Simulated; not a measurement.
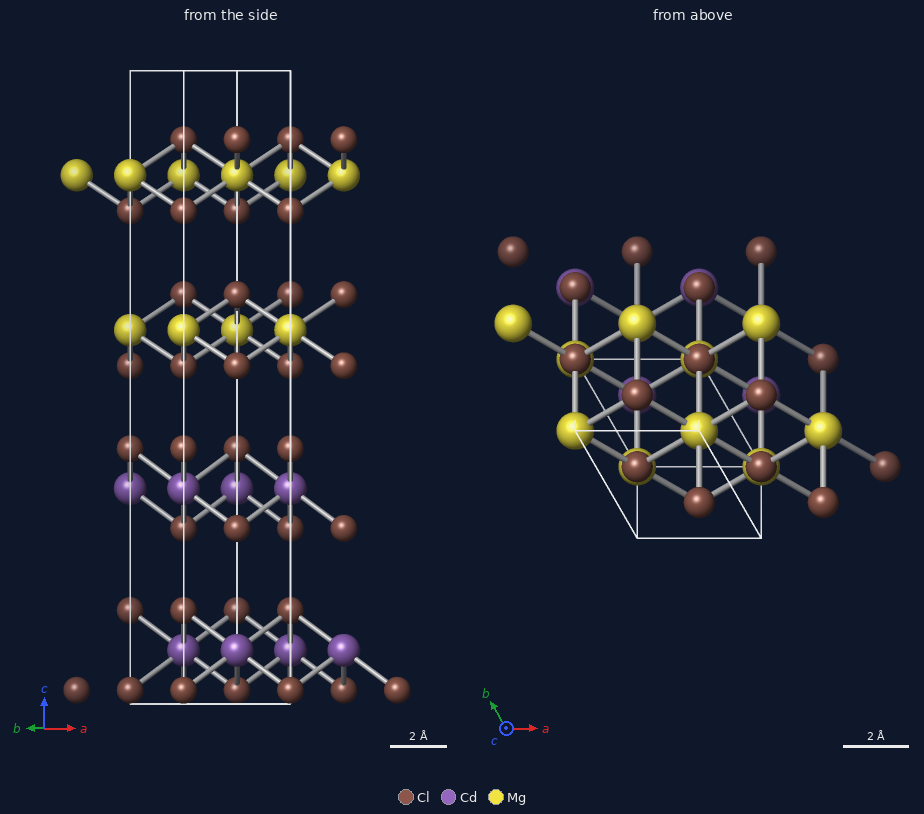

A ball-and-stick picture of a periodic stack of two materials, seen from the side and from above; the box is the simulation cell in a reduced setting, and 2×2 cells are drawn in the plane (a layer on the cell's face shows at both ends).

Question: Describe the two parts of the stack.

Answer: CdCl2 (0 0 1) (R-3m, 6 atoms) and MgCl2 (0 0 1) (R-3m, 6 atoms).

Question: Give the in-plane cell and the period of the stack.

Answer: The in-plane vectors are 3.86 and 3.86 Å long, those of CdCl2, to which MgCl2 is strained; the stack repeats after 22.9 Å.

The atoms and the stacking vector were relaxed with DFT PBE+D3(BJ), scalar-relativistic, plane waves, PAW, the in-plane cell held. The two parents, named as they started, are listed structures, not always the stable forms, and thin layers can change their stacking on relaxation.

The PBE+D3(BJ) cell relaxation behind this (12 atoms in its input) needed 43 s of wall time on one thread (processor not recorded). The program was a development build.
